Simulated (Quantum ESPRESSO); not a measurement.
# The Cl K absorption edge of AlCl₃: what the core hole does

AlCl₃ (space group C2/m, No. 12); a = 5.914 Å, b = 10.234 Å, c = 6.148 Å and β = 108.3°. The absorbing Cl atom has two Al at 2.31 Å as nearest neighbours. Quantum ESPRESSO's XSpectra gave the spectrum, with LDA and dipole transitions into the empty bands. Each line is drawn as a Lorentzian of 0.4 eV half width that widens to 1.75 eV at 25 eV.

Both curves are for the same site and scaled to the same mean over the first 20 eV, so a change of the whole doesn't show. Each counts energy from its own lowest empty level, which the hole pulls down as well. On this axis features above it can thus move up, and out of the first few eV.

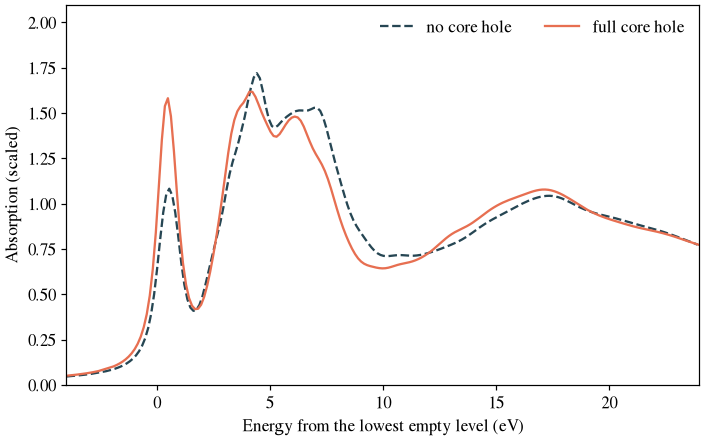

Point by point the curves differ by up to 30 % of the greatest height. The holes repeat every 5.9 Å, close enough that they may still act on each other. This is one of two inequivalent Cl sites, and a measured spectrum would be the sum over all.

Values given without a source come from calculations.

Run times and hardware (LDA, AlCl3, 8 atoms, cutoff 51 Ry), all on 4 MPI ranks of Intel Xeon 6975P-C (Granite Rapids), shared host:

| program | run | k-mesh | core hole | wall time |
| --- | --- | --- | --- | --- |
| Quantum ESPRESSO's pw.x | SCF | 6×6×5 | – | 53 s |
| Quantum ESPRESSO's xspectra.x | absorption spectrum | 5×5×4 | – | 1.9 min |
| Quantum ESPRESSO's pw.x | SCF | 4×4×3 | FCH | 12 s |
| Quantum ESPRESSO's xspectra.x | absorption spectrum | 5×5×4 | FCH | 1.8 min |

Each time is that of one step. Some steps read the files of earlier runs, which need not all be listed here.

[This study's Quantum ESPRESSO runs used version 7.5.]
